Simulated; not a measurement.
# SrO (Fm-3m): V_Sr, q = +1, part 2 of 2

How does the lattice of SrO (Fm-3m) respond to V_Sr at charge +1, and which states lie at the filling edge? The model is a cell of 24 host atoms with 1 Sr taken out.

Plane-wave PAW DFT, r2SCAN; relaxation and single points of a defect supercell at fixed charge in a uniform background.

So far: Starting point; Geometry, r2SCAN.

### 2. Geometry, r2SCAN (continued)

Level of this step: plane-wave PAW DFT, r2SCAN; relaxation of all atoms of a defect supercell at fixed charge in a uniform background; PAW set soft_1.

Step by step:

```
step  energy less that of the first step (eV)  largest force component (eV/Å)
   1                                   0.0000                          1.2580
   2                                  -0.8096                          0.3512
   3                                  -0.8995                          0.2022
   4                                  -0.9134                          0.1167
   5                                  -0.9208                          0.0343
   6                                  -0.9211                          0.0307
   7                                  -0.9215                          0.0238
   8                                  -0.9152                          0.1079
   9                                  -0.9219                          0.0115
```

Relaxation step 8 was tried and not accepted.

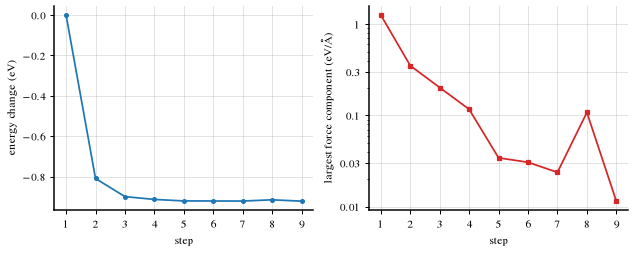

Energy and largest force along the relaxation.

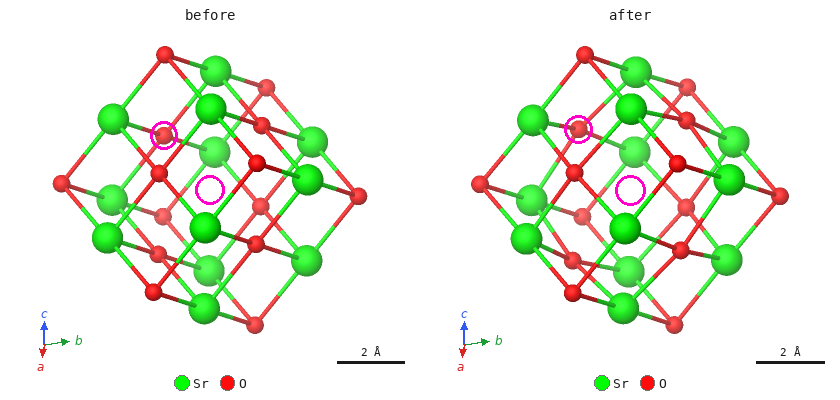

Before and after: the atoms that start within 5 Å of the centre. O17, which moves most, is ringed if it is among them. A ring with no atom in it marks the empty centre.

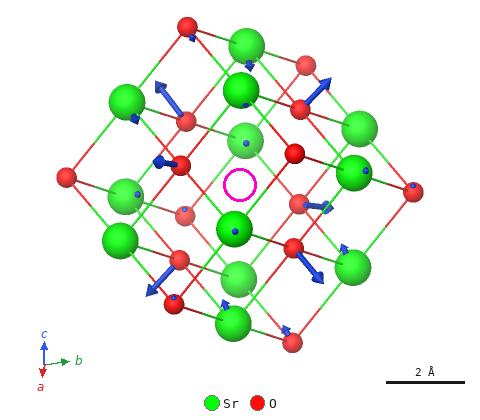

Displacements in the relaxation from the typed sites near the centre, exaggerated, the mean shift taken out; the longest in the cell stands for 0.26 Å. A ring marks the centre wherever it is empty.

The atoms that moved most (Å, from the sites as typed, ahead of the random displacement, the mean shift of all atoms taken out):

```
atom      dx      dy      dz  length
 O17   0.019   0.020  -0.257   0.259
 O10  -0.002  -0.002   0.244   0.244
  O4  -0.213   0.034   0.006   0.216
 O21   0.035  -0.212   0.005   0.215
  O6  -0.015   0.194   0.008   0.195
 O23   0.194  -0.016   0.010   0.195
 Sr7  -0.089  -0.090   0.084   0.152
Sr11   0.075   0.074  -0.099   0.144
```

Final coordinates:

```xyz
23
Lattice="0.0000 5.1603 5.1603 5.1603 0.0000 5.1603 7.7404 7.7404 0.0000" Properties=species:S:1:pos:R:3 pbc="T T T"
Sr    2.5989    2.6094    2.5236
O     0.0152   -0.0292   -0.0164
Sr    5.1569    5.1834    2.5884
O     2.3593    2.6189   -0.0034
Sr    7.6889    7.7153    2.6043
O     5.1369    5.3590   -0.0008
Sr    5.0626    2.4947    5.2355
O     2.5931    0.0260    2.5158
Sr    7.7354    5.1663    5.1612
O     5.1500    2.5822    2.8151
Sr   10.3871    7.8190    5.0521
O     7.7261    5.1590    2.5828
Sr    2.5780    5.1705    5.1450
O    -0.0274    2.5654    2.6051
O     2.5834    5.1758    2.5696
Sr    7.7189   10.3116    5.1625
O     5.1713    7.7649    2.3137
Sr    5.1774    5.1917    7.6834
O     2.5389    2.6083    5.1435
Sr    7.7520    7.7491    7.7498
O     5.1868    4.9525    5.1562
Sr   10.2828   10.2822    7.7639
O     7.9265    7.7291    5.1613
```

The largest force component ends at 0.0115 eV/Å, within the tolerance of 0.02 eV/Å. The energy fell by 0.92 eV, counted from the randomly displaced start.

The atoms nearest to the centre after the run:

```
atom  distance (Å)
 O23         2.766
  O6         2.779
 O21         2.788
  O4         2.801
 O10         2.815
 O17         2.847
Sr18         3.586
 Sr5         3.595
 Sr1         3.596
Sr22         3.605
 Sr3         3.627
Sr16         3.627
Sr20         3.634
 Sr9         3.641
Sr13         3.643
```

### 3. Levels and charges at this geometry

Defect states can disperse in a cell of this size, so the energy is taken again at a 2×2×2 shifted mesh, on the relaxed structure. This run also reports how far each state near the gap is spread, and the spin density at the nuclei.

The sampling is now a 2×2×2 shifted mesh.

Input file qp1_M1.point/input.yaml:

```yaml
crystal:
  checkpoint: "../qp1_M1.relax.run"
  host: checkpoint
total_charge: 1
basis:
  ecutwfc: 500
  xc_grid: 2
hamiltonian:
  xc: r2scan
  pseudopotentials: { kind: paw, paw: { folder: soft_1 } }
kpoints:
  mp_grid: { grid: [2, 2, 2], shift: [0.5, 0.5, 0.5] }
magnetization:
  spin_polarized: true
  initial_magnetization: 1
  spin_locking: { lock_magnetization: hard }
scf:
  occupations: { method: fermi_dirac, width: 0.01 }
  max_iter: 100
output:
  forces: true
  eigenvalues: true
  charged_corrections:
    epsilon: 3.86
    static_epsilon: 21.43
    defect_position: [0.75, 0.25, 0.5]
  eigenstates: { localisation: true }
  populations: true
  efg: {}
checkpoint:
  read: "../qp1_M1.relax.run"
  write: "../qp1_M1.point.run"
  compress: false
  write_wavefunctions: false
  write_every: 100000
```

Run with:

```bash
$ dft run input.yaml --threads 4 --pin off --max-ram 7536MiB --backend cpu --events-out ev --progress --plain --runs-dir out
```

Numbers of over 12 decimals in the logs are rounded to 6 here.

What it wrote:

```text
[...]
crystal.checkpoint: the structure is that of <dir>, a `relax` run, at its step 9: its result, under r2scan at a charge of 1 e; 23 atoms read, 0 with a starting moment; crystal.structure_sha256 for this input is
Sr: output.efg is read without spin–orbit coupling, which moves field gradients at and beside such atoms by some per cent and up to a factor of two; PAW files take it under magnetization.noncollinear and magnetization.spin_orbit
[...]
Crystal: 23 atoms, lattice volume = 412.229 Å³
Basis set: ecut = 500 eV, 10419 PW (Γ), exchange–correlation on 108×108×160 points (8 copies of the dense FFT grid, shifted against one another)
Bands: 114, of which v1, the nominal top of the filled ones, is band 91 counted from 1 (90 counted from 0)
Symmetry: 1 space group operations
[...]
k-points: 4 of 8 (time reversal used)
[...]
Stability of the state it starts from, as read at its close in the collinear treatment: not read, because the mixer in use, unlike msr1, does not test its closes by its own steps (another_mixer); its run was given moments
Starting moments: Σ|m| = 1 μB on 23 of 23 sites; this step starts from the density that it was given
[...]
SCF iter   1: F=—  HF=-45967.765254 eV  |F-HF|=—  |Δ(HF+E_count)|=         —  Δρ=1.05e-2 (↑2.23e-3 ↓1.05e-2)  dr2=7.04e-1  dr2_τ=1.01e-2  dr2_m=9.86e-2  M=1.000 μB ∫|m|=3.145 μB  β_m=1.20  ethr=3.86e-4  ⟨swp⟩=4.5  Hψ=6609  notcnv=0
[...]
spin=Collinear: Kerker preconditioning applied to the charge; magnetization (m = ρ↑ − ρ↓) channel mixes plain (no charge-response kernel on spin).
SCF iter   2: F=—  HF=-45967.788790 eV  |F-HF|=—  |Δ(HF+E_count)|=   2.35e-2  Δρ=1.71e-2 (↑3.33e-3 ↓1.71e-2)  dr2=2.49e0  dr2_τ=1.65e-2  dr2_m=1.96e-1  M=1.000 μB ∫|m|=3.267 μB  β_m=1.20  ethr=3.86e-4  ⟨swp⟩=2.5  Hψ=1786  notcnv=0  κ⁻¹=1.0e0(r=1)
[...]
SCF iter  32: F=-45967.754398 eV  HF=-45967.754398 eV  |F-HF|=3.20e-9  |Δ(HF+E_count)|=   3.35e-9  Δρ=1.31e-6 (↑1.08e-6 ↓1.31e-6)  dr2=1.34e-8  dr2_τ=1.38e-10  dr2_m=4.88e-10  M=1.000 μB ∫|m|=3.136 μB  ethr=4.21e-11  ⟨swp⟩=3.8  Hψ=2374  notcnv=0
SCF 1 converged in 32 iterations: F = -45967.754398 eV  dr2 = 1.34e-8
[...]
this state was not tested for a lower state beside it, because the mixer in use, unlike msr1, does not test its closes by its own steps (another_mixer; see scf.mixing.algorithm and scf.lower_state_search)
SCF converged after 32 iterations
Magnetization: 1.0000 μB (91.0000 up, 90.0000 down)
Absolute magnetization: 3.1391 μB (∫|ρ↑−ρ↓|, with the PAW one-centre terms)
[...]
Per-site moments (μB) at R_I (Å): [(-0.00106513, 1.047061), (-0.00321222, 1.042862), (-0.00387198, 1.059831), [... 20 left out ...]
Free energy (F): -45967.754398 eV
[...]
Internal energy: -45967.747456 eV  (E = F + TS)
E sigma→0 (E₀):  -45967.750927 eV
Entropy (-TS):   -0.006942 eV (-0.302 meV/atom)
Fermi energy:    6.546842 (↑ 6.452392, ↓ 6.592803) eV
[...]
--- Forces (eV/Å), atoms counted from 1 ---
  atom   1  Sr    -0.02454533     0.04456440     0.00572453
  atom   2  O      0.02731527    -0.01369660    -0.01818903
  [... 1 atom left out ...]
  atom   4  O     -0.13065150     0.03444668     0.00993593
  atom   5  Sr     0.05770430    -0.02518508     0.07111548
  atom   6  O      0.04664400     0.03473856     0.02133672
  [... 3 atoms left out ...]
  atom  10  O     -0.00615019    -0.00707712    -0.04450495
  [... 6 atoms left out ...]
  atom  17  O     -0.05553671    -0.05934482     0.09307614
  atom  18  Sr     0.04432824    -0.02366768     0.00852198
  [... 2 atoms left out ...]
  atom  21  O      0.03565766    -0.13186149     0.01044708
  atom  22  Sr    -0.02448708     0.05759919     0.07164058
  atom  23  O      0.03547223     0.04639041     0.01657860
  max |Σ_I F_I| component: 8.73e-3 eV/Å
--- PAW observables at the nuclei: V_zz in 10²¹ V/m², potentials from the cell's mean, atoms counted from 1 ---
  atom   1  Sr V_zz =    +2.416929   η = 0.3981   by run symmetry: allowed
            electrostatic potential = -5510.133951 V   contact ρ = 414135.088660 e/Å³   contact ρ_s (e/Å³): all electrons -0.046500, valence -0.043769
  [... 4 lines on atoms farther from the defect left out ...]
  atom   4  O  V_zz =   +12.027546   η = 0.0062   by run symmetry: allowed
[...]
atom   5  Sr V_zz =    +2.469363   η = 0.2143   by run symmetry: allowed
[...]
atom   6  O  V_zz =   +11.524057   η = 0.0191   by run symmetry: allowed
[...]
atom  10  O  V_zz =   +11.647091   η = 0.0168   by run symmetry: allowed
[...]
atom  17  O  V_zz =    +7.722571   η = 0.0244   by run symmetry: allowed
[...]
atom  18  Sr V_zz =    +2.407324   η = 0.3941   by run symmetry: allowed
[...]
atom  21  O  V_zz =   +12.106798   η = 0.0062   by run symmetry: allowed
[...]
atom  22  Sr V_zz =    +2.450154   η = 0.2298   by run symmetry: allowed
[...]
atom  23  O  V_zz =   +11.594446   η = 0.0189   by run symmetry: allowed
[...]
--- Charged-cell corrections in eV (Makov–Payne, q = +1.000 e, ε = 3.860 of the electrons, 21.430 with the ions) ---
[...]
E_corr1          = +0.698536  (monopole, q²α_M/2εL)
  F Makov-Payne    = n/a  (the rows are of the electrons' constant alone; dft place-levels tells what screens the charge)
[...]
--- Band table (eV; the first three rows and the last of 8) ---
[...]
[... further k-points left out ...]
--- Löwdin populations: 23 sites ---
  site symbol       q [e]    m [muB]
     0     Sr      8.3092    -0.0017
     1      O      7.3071    -0.0044
  [... 1 atom left out ...]
     3      O      7.1266    -0.4362
     4     Sr      8.3100    -0.0054
     5      O      7.1191     0.4497
  [... 3 atoms left out ...]
     9      O      7.1201     0.4491
  [... 6 atoms left out ...]
    16      O      7.1889     0.3371
    17     Sr      8.3092    -0.0017
  [... 2 atoms left out ...]
    20      O      7.1248    -0.4391
    21     Sr      8.3100    -0.0054
    22      O      7.1175     0.4521
  spilling = 0.016009 (of n_electrons = 181.000000)
```

Run time: 86 s. Hardware: 4 threads of Arm Neoverse V1, shared host; peak memory 1.7 GiB; 5.5 min of CPU time.

The column dr2 measures how far the density is from self-consistency, as an energy; F and HF (Harris–Foulkes) agree once it is small.

Under r2SCAN at a 2×2×2 shifted mesh the largest force component on this structure is 0.13 eV/Å, so it isn't at rest in these settings.

From eigenstates.tsv, first k-point; energies on the run's zero. The participation number counts the atoms that a state is spread over, of 23; bands count from 0.

```
spin  band  energy (eV)  occupation  participation  largest share on  share
down    84        6.122        1.00           12.7               O17   0.13
down    85        6.166        1.00            8.0               O12   0.21
down    86        6.332        1.00            7.3               O15   0.23
down    87        6.362        1.00           10.5                O6   0.14
down    88        6.395        1.00            5.9               O15   0.24
down    89        6.583        0.73            5.3               O17   0.34
down    90        6.671        0.00            5.6               O10   0.34
down    91        6.728        0.00            3.1               O23   0.40
down    92       11.158        0.00           20.0               Sr1   0.07
down    93       11.716        0.00           21.7              Sr13   0.06
down    94       11.780        0.00           21.9               O10   0.06
  up    85        6.026        1.00            9.1               O19   0.16
  up    86        6.056        1.00           10.6               O19   0.16
  up    87        6.205        1.00            4.9               O15   0.32
  up    88        6.267        1.00            8.7               O15   0.18
  up    89        6.327        1.00            5.0               O15   0.29
  up    90        6.333        1.00            9.3               O12   0.17
  up    91        6.705        0.00            3.0               O21   0.40
  up    92       11.163        0.00           20.0               Sr1   0.07
  up    93       11.680        0.00           22.2              Sr13   0.06
  up    94       11.737        0.00           21.8               Sr5   0.06
  up    95       11.858        0.00           18.3              Sr13   0.08
```

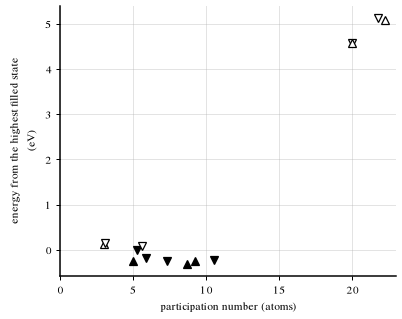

States next to the filling edge at the first k-point: energy against spread. Filled marks are occupied, open marks empty; triangles up and down are the spins.

Löwdin populations of the atoms near the centre, and their excess over far atoms of the same element, which can also hold differences between inequivalent host sites (the log counts sites from 0):

```
atom  distance from the centre (Å)  electrons  excess
 O23                          2.77      7.118  -0.210
  O6                          2.78      7.119  -0.208
 O21                          2.79      7.125  -0.202
  O4                          2.80      7.127  -0.201
 O10                          2.82      7.120  -0.207
 O17                          2.85      7.189  -0.138
Sr18                          3.59      8.309   0.009
 Sr5                          3.60      8.310   0.010
```

The largest moments in the atoms' spheres: O23 0.42, O6 0.42, O10 0.41, O21 -0.40, O4 -0.40, O17 0.31 μB.

### 4. Results

| Item | Value |
| --- | --- |
| charge | +1 |
| total moment | 1.00 μB, locked in the input |
| energy gained in the first finished relaxation of this state as set up | 0.92 eV, from the randomly displaced start |
| largest displacement from the ideal sites | 0.26 Å |
| atoms nearest to the centre | O 2.77, O 2.78, O 2.79, O 2.80, O 2.82, O 2.85 Å |
| states at the filling edge | filled in part |
| largest moment in an atom's sphere | 0.42 μB on O23; 4 others come within a tenth of that |

**Reading.** At charge +1 the cell relaxes by 0.92 eV from its start (a figure that depends in part on that start) in its first finished relaxation; after the last one (r2SCAN) atoms stand up to 0.26 Å from the ideal sites. The energy fell by 0.922 eV from the randomly displaced start; against the sites as typed, O17 ends farthest off, by 0.26 Å, once the mean shift is taken out. Under r2SCAN at a 2×2×2 shifted mesh, some levels at the filling edge are filled in part, under a smearing of 0.01 eV. Keep in mind: the images are only 7.3 Å apart; r2SCAN makes the gap too small and tends to spread out bound carriers; force components of up to 0.13 eV/Å remain in a run at the final settings.

[Logs are printed without paths, hosts, clocks, repeated set-up lines and the standing remarks that a program may print on its own settings, such as how far it seeks lower states.]

[Hosts, paths, dates, database ids (printed as entryN), source tags and the programs' standing remarks are cut or masked in the printed files.]

[A defect's name tells the site on which it was built; relaxed atoms can leave that site.]

[For some hosts the program warned that the k-mesh of the response run may be too coarse for force constants and the static dielectric constant; such warnings are not shown here.]
